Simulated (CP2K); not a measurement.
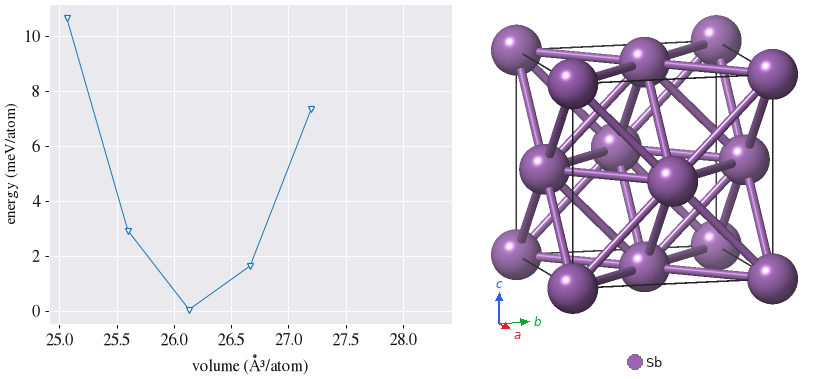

The plot gives the computed energy against volume for Sb, space group Fm-3m (No. 225). The conventional cell is drawn beside the plot.

Cell as given: a = 3.353 Å, b = 3.353 Å, c = 3.353 Å, α = 60.00°, β = 60.00°, γ = 60.00°; 1 atom.

Calculation (CP2K 2026.2): DFT in Gaussian orbitals with a plane-wave density, no spin polarisation; energies at scaled volumes of the given cell, shape and fractions fixed, counted from the fit's minimum, third-order Birch-Murnaghan fit. Level: LDA.

k mesh 10×10×10; occupations Fermi–Dirac; smearing width 0.05 eV; potentials GTH PADE with UZH TZVP basis; density cutoff 6123 eV; program settings ngrids 5, basis sets Sb TZVP-MOLOPT-PBE-GTH-q5, cutoff ry 450 Ry, rel cutoff ry 60 Ry.

The points at volume 27.73 Å³/atom and 28.27 Å³/atom are left out of the plot. What values does the calculation give there?

```csv
volume (Å³/atom),energy (meV/atom)
27.73,16.86
28.27,29.83
```

Cost: the LDA equation of state behind this took 76 s of wall time on one thread of AMD EPYC 7R43 (Zen 3). The host was shared with other jobs, which can slow a run.
